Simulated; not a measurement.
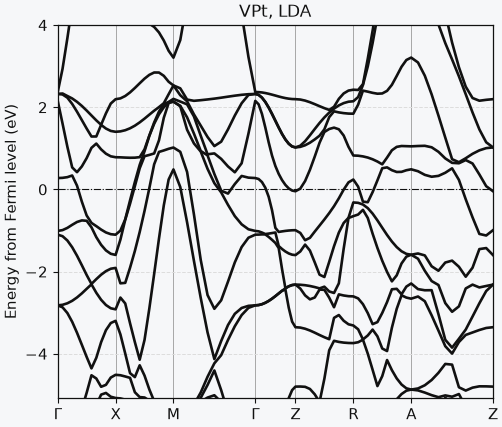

Band structure. Energies are counted from the Fermi level. The path runs straight from each named point to the next.

> What lattice type does the k path imply?

A primitive tetragonal lattice: the path Γ–X–M–Γ–Z–R–A–Z runs through the special points of its Brillouin zone.

This input was run:

```yaml
crystal:
  lattice:
    - [2.6940768363, 0.0, 0.0]
    - [0.0, 2.6940768363, 0.0]
    - [0.0, 0.0, 3.88]
  atoms:
    - { symbol: Pt, position: [0.0, 0.0, 0.0] }
    - { symbol: V, position: [0.5, 0.5, 0.5], spin: 2.0 }
kpoints:
  mp_grid: { grid: [7, 7, 5] }
  band_path:
    path:
      - [0.0, 0.0, 0.0]
      - [0.0, 0.5, 0.0]
      - [0.5, 0.5, 0.0]
      - [0.0, 0.0, 0.0]
      - [0.0, 0.0, 0.5]
      - [0.0, 0.5, 0.5]
      - [0.5, 0.5, 0.5]
      - [0.0, 0.0, 0.5]
    npoints: 12
scf:
  occupations: { method: fermi_dirac, width: 0.05 }
hamiltonian:
  xc: lda
  pseudopotentials: { kind: all_electron, lapw: { basis_error: 0.001 } }
magnetization:
  spin_polarized: true
output:
  forces: true
  stress: true
  eigenvalues: true
```

System: VPt, space group P4/mmm, 2 atoms in the cell.

Computed with an electronic-structure code: LDA, all-electron LAPW, collinear spin, ferromagnetic start that ends with little or no moment, no spin-orbit coupling, 7×7×5 k mesh, Fermi-Dirac smearing of 0.05 eV.

> Metal, semiconductor or insulator?

A metal: bands cross the Fermi level along this path.

Spin-orbit coupling is left out, which matters for Pt. The k mesh is thin for a metal, so its Fermi level is uncertain. The cell is at −11 GPa in this functional. Bands are joined in order of energy, so crossings between the computed points show as kinks or gaps.

The LDA band structure behind this (2 atoms in its input) needed 26 s of wall time on 2 threads of Arm Neoverse V1, with a peak memory of 0.46 GiB. Command: `dft run input.yaml --threads 2 --pin off --max-ram 6144MiB --backend cpu --events-out ev --progress --plain --runs-dir out`. The host was shared with other jobs. The program was a development build.
